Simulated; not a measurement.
# Relaxation around Co on the Ga site in GaAs

Co on the Ga site in GaAs, a crystal with space group F4̄3m: charge state −1, in a supercell of 64 atoms whose total spin moment was set to 3 μB. The atoms were relaxed with PBE.

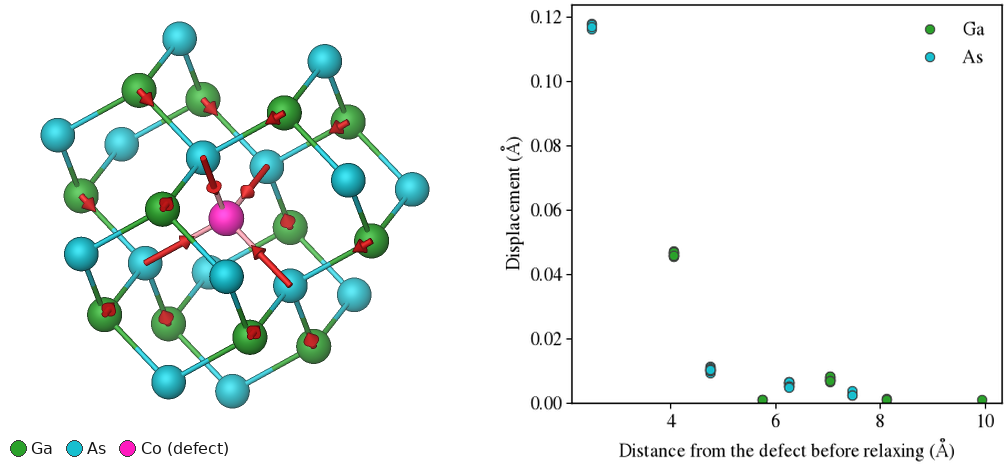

Left: the surroundings of the defect before relaxing, with arrows 13 times as long as the displacements. Right: how far each other atom moves.

The nearest neighbours of the Co atom are four As. Their distance from it shrinks from 2.49 to 2.37 Å on average. The largest displacement of another atom is 0.12 Å; beyond 5.7 Å, half the shortest distance between a defect and its periodic image, no atom moves by more than 0.01 Å.

Cost of the run (relaxation of atoms, PBE, spin-polarised, Ga31CoAs32, 64 atoms, charge -1, k-mesh 2×2×2, cutoff 420 eV): 23 s of wall time on 1 × NVIDIA GB200 (shared by up to 2 runs) with 32 threads of Arm Neoverse V2, shared host.
